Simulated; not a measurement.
# C₃N₆O₃W (charge +1): geometry relaxation

The run: geometry relaxation of C₃N₆O₃W (fac-W(N2)3(CO)3), charge +1, multiplicity 2. Method and program: UKS PBE-D4/def2-SVP.

The geometry: PBE-D4/def2-SVP start. Figures and captions count atoms from 1; the log counts them from 0 in places.

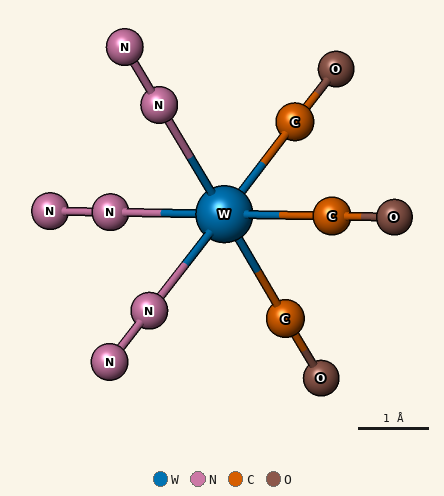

The starting structure (ball-and-stick view, seen at a tilt). Sticks mark near contacts.

Input file:
```yaml
crystal:
  periodic: [false, false, false]
  atoms:
    - {symbol: W, position_ang: [-0.016093, -0.016272, -0.016390]}
    - {symbol: N, position_ang: [0.001730, 0.006889, 2.108865]}
    - {symbol: N, position_ang: [0.010766, 0.018438, 3.235885]}
    - {symbol: C, position_ang: [-0.022683, -0.028249, -2.038297]}
    - {symbol: O, position_ang: [-0.034279, -0.043187, -3.201094]}
    - {symbol: N, position_ang: [2.108645, 0.024525, 0.021034]}
    - {symbol: N, position_ang: [3.235394, 0.045738, 0.040315]}
    - {symbol: C, position_ang: [-2.037690, -0.044744, -0.041580]}
    - {symbol: O, position_ang: [-3.200174, -0.068903, -0.064010]}
    - {symbol: N, position_ang: [-0.001908, 2.108901, 0.015725]}
    - {symbol: N, position_ang: [0.005000, 3.235874, 0.032157]}
    - {symbol: C, position_ang: [-0.019437, -2.038122, -0.036537]}
    - {symbol: O, position_ang: [-0.029263, -3.200868, -0.056082]}
basis:
  gaussian: {orbitals: def2-SVP}
total_charge: 1
magnetization: {spin_polarized: true, initial_magnetization: 1}
hamiltonian: {xc: pbe, dispersion: d4}
scf: {lower_state_search: "off"}
output: {orbitals: {seedname: orbitals}}
relax: {f_tol: 0.03, max_steps: 70}
```

Launch command:
```bash
dft run in.yaml --threads 2 --pin off --events-out ev --progress --plain --max-ram 32768MiB --backend cuda --devices 0, --max-vram 18GiB
```

What the program printed:
```
Functional definition: PBE
  name "PBE"
  cite "Perdew, Burke & Ernzerhof, Phys. Rev. Lett. 77, 3865 (1996) doi:10.1103/PhysRevLett.77.3865"
  parent pbe
  parameter kappa = 0.804
  parameter beta = 0.06672455060314922
  exchange = pbe_x(kappa = kappa, mu = beta*pi^2/3)
  correlation = pbe_c(beta = beta)
these checks for a lower state are left out or cut short: stability, starts, cluster_reference, orbital_swaps, neighbouring_geometries, increment
2242 factors; their error is unknown
mean field evaluation 1: about -19971.1533 eV, gradient 5.1e1 eV
mean field evaluation 2: about -19935.0688 eV, gradient 1.1e2 eV
mean field evaluation 4: about -19981.8845 eV, gradient 4.7e0 eV
mean field evaluation 8: about -19981.9856 eV, gradient 5.3e-1 eV
mean field evaluation 16: about -19981.8671 eV, gradient 6.1e-2 eV
mean field evaluation 32: about -19981.8671 eV, gradient 1.2e-3 eV
mean field -19981.86712687 eV, -734.3200727163 hartree, gradient 4.5e-6 eV, S^2 0.752660; 0 other end points of the search recorded, 0 dependent functions left out
the calculation of the forces begins
reference -19981.86718373 eV, -734.3200748062 hartree; 49, 48 occupied and 151, 152 virtual orbitals, 2242 factors
relax step   1: F+E_penalty+E_count = -19982.37044376 eV  Δ(F+E_penalty+E_count) = +0.000e0 eV  max|allowed force component| = 1.948e0 eV/Å  Δτ_max = 0.0000 Å  (37 SCF iters, accepted)
these checks for a lower state are left out or cut short: stability, starts, cluster_reference, orbital_swaps, neighbouring_geometries, increment
2242 factors; their error is unknown
mean field -19982.01666997 eV, -734.3255683241 hartree, gradient 1.4e-6 eV, S^2 0.752571; 0 other end points of the search recorded, 0 dependent functions left out
the calculation of the forces begins
reference -19982.01672710 eV, -734.3255704235 hartree; 49, 48 occupied and 151, 152 virtual orbitals, 2242 factors
relax step   2: F+E_penalty+E_count = -19982.50980387 eV  Δ(F+E_penalty+E_count) = -1.394e-1 eV  max|allowed force component| = 3.130e-1 eV/Å  Δτ_max = 0.1870 Å  (41 SCF iters, accepted)
these checks for a lower state are left out or cut short: stability, starts, cluster_reference, orbital_swaps, neighbouring_geometries, increment
2242 factors; their error is unknown
mean field -19982.02070239 eV, -734.3257165128 hartree, gradient 2.2e-6 eV, S^2 0.752521; 0 other end points of the search recorded, 0 dependent functions left out
the calculation of the forces begins
reference -19982.02075943 eV, -734.3257186090 hartree; 49, 48 occupied and 151, 152 virtual orbitals, 2242 factors
relax step   3: F+E_penalty+E_count = -19982.51536558 eV  Δ(F+E_penalty+E_count) = -5.562e-3 eV  max|allowed force component| = 8.149e-2 eV/Å  Δτ_max = 0.0372 Å  (35 SCF iters, accepted)
these checks for a lower state are left out or cut short: stability, starts, cluster_reference, orbital_swaps, neighbouring_geometries, increment
2242 factors; their error is unknown
mean field evaluation 64: about -19982.1441 eV, gradient 2.5e-2 eV
mean field -19982.02181898 eV, -734.3257575465 hartree, gradient 2.9e-6 eV, S^2 0.752516; 0 other end points of the search recorded, 0 dependent functions left out
the calculation of the forces begins
reference -19982.02187606 eV, -734.3257596444 hartree; 49, 48 occupied and 151, 152 virtual orbitals, 2242 factors
relax step   4: F+E_penalty+E_count = -19982.51664532 eV  Δ(F+E_penalty+E_count) = -1.280e-3 eV  max|allowed force component| = 6.557e-2 eV/Å  Δτ_max = 0.0220 Å  (29 SCF iters, accepted)
these checks for a lower state are left out or cut short: stability, starts, cluster_reference, orbital_swaps, neighbouring_geometries, increment
2242 factors; their error is unknown
mean field -19982.02248255 eV, -734.3257819324 hartree, gradient 2.8e-6 eV, S^2 0.752519; 0 other end points of the search recorded, 0 dependent functions left out
the calculation of the forces begins
reference -19982.02253963 eV, -734.3257840299 hartree; 49, 48 occupied and 151, 152 virtual orbitals, 2242 factors
relax step   5: F+E_penalty+E_count = -19982.51711831 eV  Δ(F+E_penalty+E_count) = -4.730e-4 eV  max|allowed force component| = 8.047e-3 eV/Å  Δτ_max = 0.0207 Å  (29 SCF iters, accepted)
```

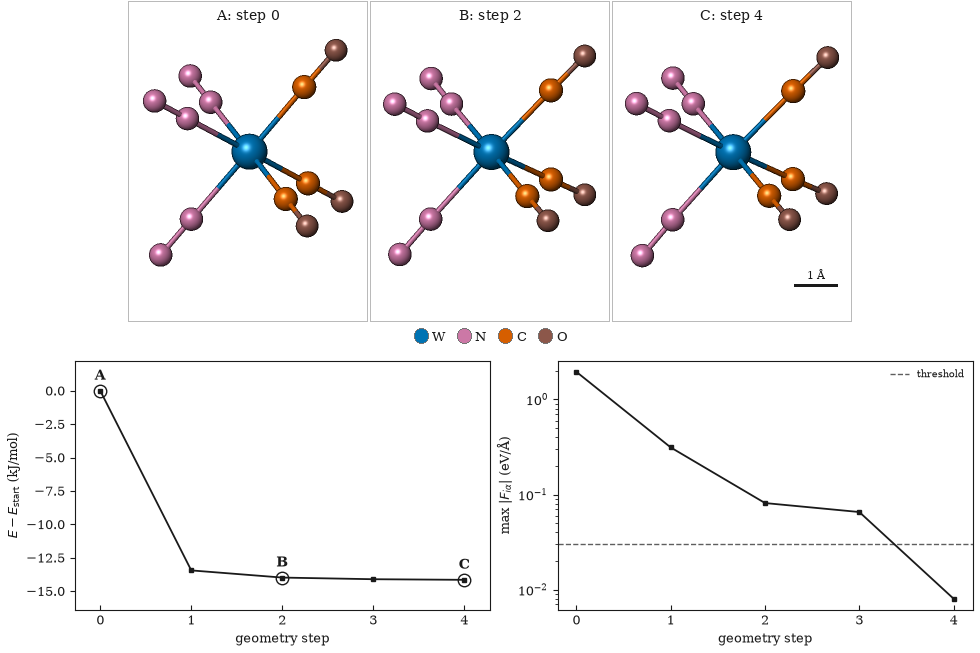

Frames of the relaxation (ball-and-stick view, seen at a tilt) above the curves, on which the letters mark them (the first geometry is step 0 here and step 1 in the log).

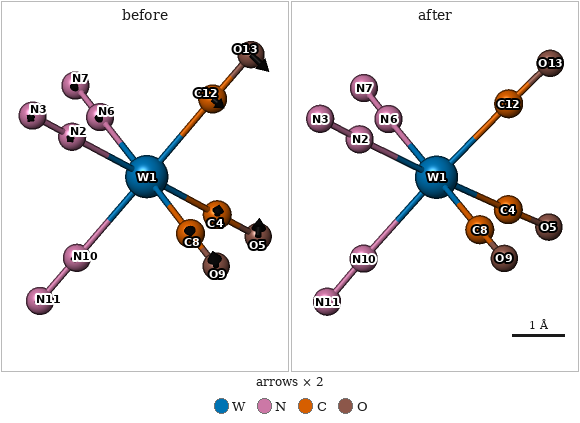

Before (left) and after (right) the relaxation, at one scale (ball-and-stick view, seen at a tilt). The black arrows give the displacements, magnified 2 times. The atom that moves furthest after the best rigid fit is O13 (0.25 Å). By element the largest moves are O 0.25 Å, C 0.15 Å, N 0.08 Å, W 0.01 Å. Distances before and after: W1–N10 2.125 → 2.169 Å, W1–C12 2.022 → 2.045 Å, C12–O13 1.163 → 1.151 Å, N10–N11 1.127 → 1.120 Å. Among the angles that change: C4–W1–C8 89.1° → 94.9°, C4–W1–C12 89.1° → 84.1°, N2–W1–C12 91.2° → 95.4°. The energy falls by 14.2 kJ/mol in 4 geometry steps. Largest force component: 1.9 eV/Å at the start, 0.008 eV/Å at the end. (Atoms are counted from 1 in the order of the input.)

```
Total energy: -19982.51717538 eV, -734.3439615587 hartree
Atom 0 at    -0.018985    -0.004533    -0.019189 Å, force    -0.004591    -0.004247    -0.004757 eV/Å
Atom 1 at    -0.029430     0.067764     2.144787 Å, force     0.002860     0.002737     0.007483 eV/Å
Atom 2 at    -0.028254     0.086988     3.265128 Å, force     0.000857    -0.001205    -0.005000 eV/Å
Atom 3 at     0.080752    -0.096135    -2.066912 Å, force     0.004441     0.004901     0.001768 eV/Å
Atom 4 at     0.141420    -0.163704    -3.213834 Å, force    -0.000133    -0.002234    -0.006481 eV/Å
Atom 5 at     2.144319     0.085690    -0.009325 Å, force     0.007463     0.002789     0.002980 eV/Å
Atom 6 at     3.264408     0.114174     0.002239 Å, force    -0.005038    -0.001287     0.000805 eV/Å
Atom 7 at    -2.066712    -0.113809     0.061068 Å, force     0.001626     0.005011     0.004520 eV/Å
Atom 8 at    -3.213544    -0.191228     0.110651 Å, force    -0.006380    -0.002381    -0.000204 eV/Å
Atom 9 at     0.025928     2.163103     0.044308 Å, force     0.002015     0.007749     0.002097 eV/Å
Atom 10 at     0.027506     3.283465     0.055367 Å, force    -0.002636    -0.008047    -0.002696 eV/Å
Atom 11 at    -0.124944    -2.043196    -0.143184 Å, force     0.001681     0.002869     0.001676 eV/Å
Atom 12 at    -0.202456    -3.188560    -0.231113 Å, force    -0.002166    -0.006654    -0.002192 eV/Å
Dipole moment:     0.191789     0.229749     0.195498 e Å
Checks for a lower state left out: stability, starts, cluster_reference, orbital_swaps, neighbouring_geometries, increment
```

Trajectory as extended XYZ (Å, eV, eV/Å), 5 frames, from step=1 to step=5:
```
13
Properties=species:S:1:pos:R:3:forces:R:3 step=1 energy=-19982.37044
W    -0.0161   -0.0163   -0.0164    0.2109   0.2854   0.2164
N     0.0017    0.0069    2.1089   -0.0382   0.1429   1.2467
N     0.0108    0.0184    3.2359   -0.0078  -0.0358  -0.7600
C    -0.0227   -0.0282   -2.0383    0.2151  -0.2232  -1.9482
O    -0.0343   -0.0432   -3.2011   -0.0201   0.0377   1.2477
N     2.1086    0.0245    0.0210    1.2455   0.1538  -0.0264
N     3.2354    0.0457    0.0403   -0.7592  -0.0425  -0.0147
C    -2.0377   -0.0447   -0.0416   -1.9485  -0.2405   0.1949
O    -3.2002   -0.0689   -0.0640    1.2479   0.0475  -0.0082
N    -0.0019    2.1089    0.0157    0.0993   1.2000   0.1102
N     0.0050    3.2359    0.0322   -0.0248  -0.7438  -0.0312
C    -0.0194   -2.0381   -0.0365   -0.2619  -1.7822  -0.2794
O    -0.0293   -3.2009   -0.0561    0.0418   1.2008   0.0522
13
Properties=species:S:1:pos:R:3:forces:R:3 step=2 energy=-19982.50980
W    -0.0149   -0.0051   -0.0150   -0.1757  -0.2855  -0.1809
N    -0.0268    0.0679    2.1487   -0.0146   0.0183   0.0421
N    -0.0324    0.0912    3.2695    0.0062  -0.0086  -0.0724
C     0.0582   -0.0952   -2.0733    0.0052   0.0614  -0.1495
O     0.0791   -0.1448   -3.2249    0.0197  -0.0212   0.2975
N     2.1481    0.0859   -0.0067    0.0417   0.0193  -0.0138
N     3.2687    0.1187   -0.0020   -0.0720  -0.0095   0.0054
C    -2.0729   -0.1128    0.0384   -0.1501   0.0606   0.0049
O    -3.2243   -0.1720    0.0482    0.2974  -0.0190   0.0221
N     0.0363    2.1553    0.0547    0.0220   0.0630   0.0229
N     0.0527    3.2760    0.0807   -0.0148  -0.0585  -0.0154
C    -0.1112   -2.0570   -0.1294    0.0619  -0.1332   0.0618
O    -0.1607   -3.2082   -0.1889   -0.0268   0.3130  -0.0248
13
Properties=species:S:1:pos:R:3:forces:R:3 step=3 energy=-19982.51537
W    -0.0201   -0.0104   -0.0204    0.0114  -0.0003   0.0121
N    -0.0348    0.0691    2.1414   -0.0111  -0.0195  -0.0056
N    -0.0392    0.0925    3.2615    0.0070   0.0049   0.0174
C     0.0755   -0.0922   -2.0714   -0.0615  -0.0176   0.0559
O     0.1157   -0.1478   -3.2195    0.0341  -0.0031  -0.0321
N     2.1410    0.0872   -0.0147   -0.0054  -0.0195  -0.0117
N     3.2609    0.1200   -0.0088    0.0172   0.0049   0.0073
C    -2.0712   -0.1098    0.0558    0.0564  -0.0170  -0.0615
O    -3.2191   -0.1751    0.0849   -0.0323  -0.0035   0.0339
N     0.0336    2.1509    0.0520   -0.0015   0.0387  -0.0015
N     0.0457    3.2712    0.0737   -0.0048  -0.0033  -0.0048
C    -0.1139   -2.0543   -0.1320    0.0057   0.0815   0.0064
O    -0.1741   -3.2013   -0.2024   -0.0153  -0.0461  -0.0158
13
Properties=species:S:1:pos:R:3:forces:R:3 step=4 energy=-19982.51664
W    -0.0186   -0.0055   -0.0188   -0.0139  -0.0395  -0.0147
N    -0.0348    0.0667    2.1437    0.0129   0.0101  -0.0002
N    -0.0366    0.0880    3.2640   -0.0015  -0.0039   0.0123
C     0.0770   -0.0951   -2.0673   -0.0090   0.0164   0.0486
O     0.1283   -0.1573   -3.2145    0.0109  -0.0116  -0.0550
N     2.1433    0.0847   -0.0147   -0.0003   0.0100   0.0131
N     3.2633    0.1154   -0.0062    0.0123  -0.0038  -0.0014
C    -2.0671   -0.1128    0.0573    0.0484   0.0169  -0.0084
O    -3.2142   -0.1846    0.0975   -0.0549  -0.0122   0.0104
N     0.0298    2.1589    0.0482    0.0032   0.0228   0.0035
N     0.0364    3.2793    0.0643   -0.0044  -0.0035  -0.0045
C    -0.1187   -2.0459   -0.1369    0.0076   0.0641   0.0083
O    -0.1880   -3.1917   -0.2165   -0.0113  -0.0656  -0.0120
13
Properties=species:S:1:pos:R:3:forces:R:3 step=5 energy=-19982.51712
W    -0.0190   -0.0045   -0.0192   -0.0046  -0.0042  -0.0048
N    -0.0294    0.0678    2.1448    0.0029   0.0027   0.0075
N    -0.0283    0.0870    3.2651    0.0009  -0.0012  -0.0050
C     0.0808   -0.0961   -2.0669    0.0044   0.0049   0.0018
O     0.1414   -0.1637   -3.2138   -0.0001  -0.0022  -0.0065
N     2.1443    0.0857   -0.0093    0.0075   0.0028   0.0030
N     3.2644    0.1142    0.0022   -0.0050  -0.0013   0.0008
C    -2.0667   -0.1138    0.0611    0.0016   0.0050   0.0045
O    -3.2135   -0.1912    0.1107   -0.0064  -0.0024  -0.0002
N     0.0259    2.1631    0.0443    0.0020   0.0077   0.0021
N     0.0275    3.2835    0.0554   -0.0026  -0.0080  -0.0027
C    -0.1249   -2.0432   -0.1432    0.0017   0.0029   0.0017
O    -0.2025   -3.1886   -0.2311   -0.0022  -0.0067  -0.0022
```

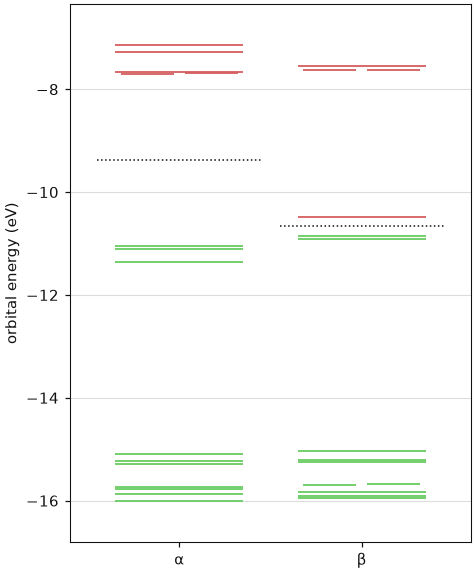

Orbital energies near the frontier for α and β spins; the dotted line parts filled from empty levels, and levels within 0.02 eV of each other stand side by side. α: highest filled −11.05 eV, lowest empty −7.70 eV, 3.35 eV apart; β: highest filled −10.86 eV, lowest empty −10.48 eV, 0.38 eV apart.

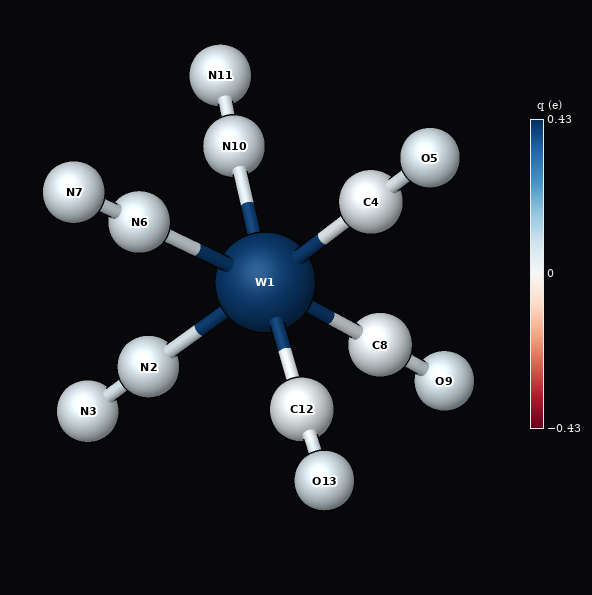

Mulliken charges, as the colour of each atom (ball-and-stick view, seen at a tilt; atoms are numbered from 1 in the order of the input). By element: W +0.41, N +0.05 to +0.06, C +0.03 and O +0.06 e.

Key numbers:

| quantity | value |
| --- | --- |
| outcome | converged |
| total energy | −19982.5172 eV |
| mean-field energy | −19982.0225 eV |
| dispersion energy | −0.4946 eV |
| ⟨S²⟩ | 0.753 |
| HOMO (either spin) | −10.86 eV |
| LUMO (either spin) | −10.48 eV |
| largest force (length of the vector) at the end | 0.009 eV/Å |
| hardware | 2 CPU threads and a GPU, shared host |
| wall time | 16 s (CPU time 15 s) |
| peak memory | 0.86 GiB |

Hardware used: one NVIDIA H100 GPU, with 2 threads of AMD EPYC 7R13. The machine and GPU were shared with other jobs. The program was a development build.
